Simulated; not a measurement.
# Infrared spectrum of ZnS from first principles

ZnS (space group F4̄3m, No. 216), a = 5.444 Å. Zone-centre modes computed with PBE by linear response (a plane-wave cutoff of 420 eV and 8 × 8 × 8 k-points), at the computed lattice constants. Each line is drawn with a width of 8 cm⁻¹, chosen for the plot; the lines are those of transverse modes, and the longitudinal ones of polar modes lie higher.

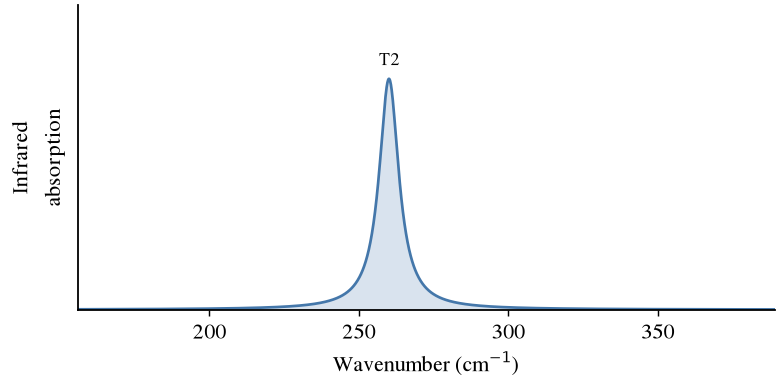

With two atoms in the primitive cell there are 3 optical modes. The two transverse ones lie at 260.1 cm⁻¹; the longitudinal one is lifted by its electric field. The vibrations raise the dielectric constant from 5.94 (electrons alone) to 9.35. By the Lyddane–Sachs–Teller relation the longitudinal partner of the single infrared mode then lies at 326 cm⁻¹.

Cost of the run (DFPT phonons, PBE, ZnS, 2 atoms, k-mesh 8×8×8, cutoff 420 eV): 14 s of wall time on 4 threads of Arm Neoverse V1, shared host.
